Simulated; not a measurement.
# Bi on the B site in BP: how the atoms around it move

Bi on the B site in BP, a crystal with space group F4̄3m: neutral, in a supercell of 54 atoms. The atoms were relaxed with r²SCAN.

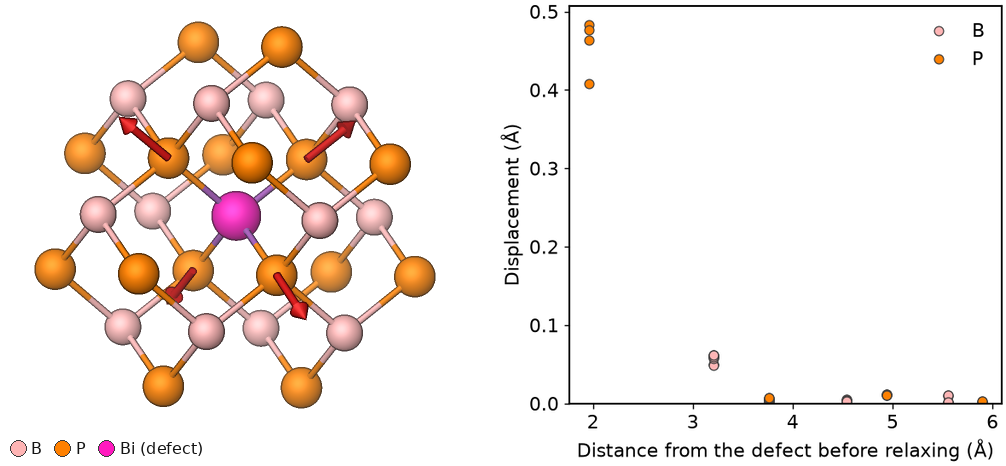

Left: the surroundings of the defect before relaxing, with arrows 3 times as long as the displacements. Right: how far each other atom moves.

The nearest neighbours of the Bi atom are four P. Their distance from it grows from 1.96 to 2.42 Å on average. The largest displacement of another atom is 0.48 Å; beyond 4.8 Å, half the shortest distance between a defect and its periodic image, no atom moves by more than 0.02 Å.

Cost of the run (relaxation of atoms, r2SCAN, BiB26P27, 54 atoms, k-mesh 2×2×2, cutoff 500 eV): 2.3 min of wall time on 4 threads of Arm Neoverse V2, shared host.
